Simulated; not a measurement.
# How the atoms sit in ScSi

ScSi in the orthorhombic space group Cmcm, a = 3.940 Å, b = 9.790 Å and c = 3.622 Å. This is the relaxed structure, by PBE with D3(BJ) dispersion.

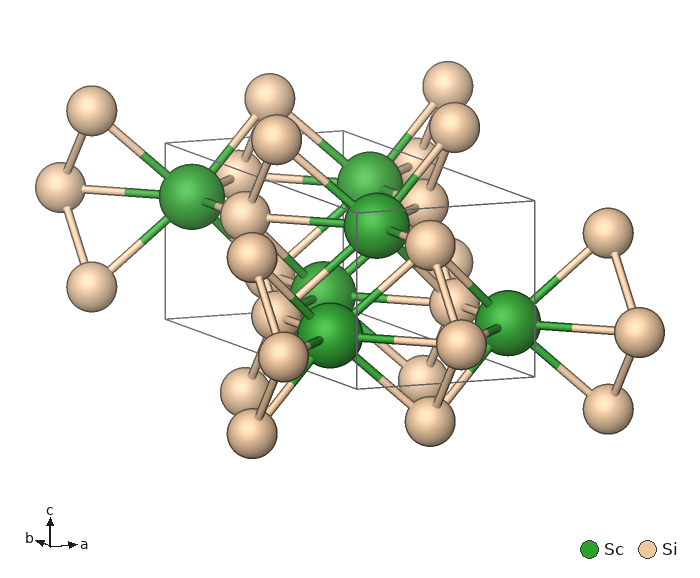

The frame is the conventional cell. Atoms beyond the cell are drawn where they complete the neighbours of those inside.

Around each Sc lie seven Si, five at 2.73–2.74 Å and two at 2.93 Å. Each Si is bound to seven Sc and two Si. Taken together, the bonds run through the whole crystal in three dimensions.

The conventional cell holds 4 formula units in 139.7 Å³, which makes a density of 3.47 g/cm³. The run says nothing on whether this crystal structure is the stable one.

The run (cell relaxation, PBE+D3(BJ), ScSi, 4 atoms, k-mesh 10×10×10, cutoff 420 eV) took 97 s on 4 threads of AMD EPYC (Zen 3), shared host.
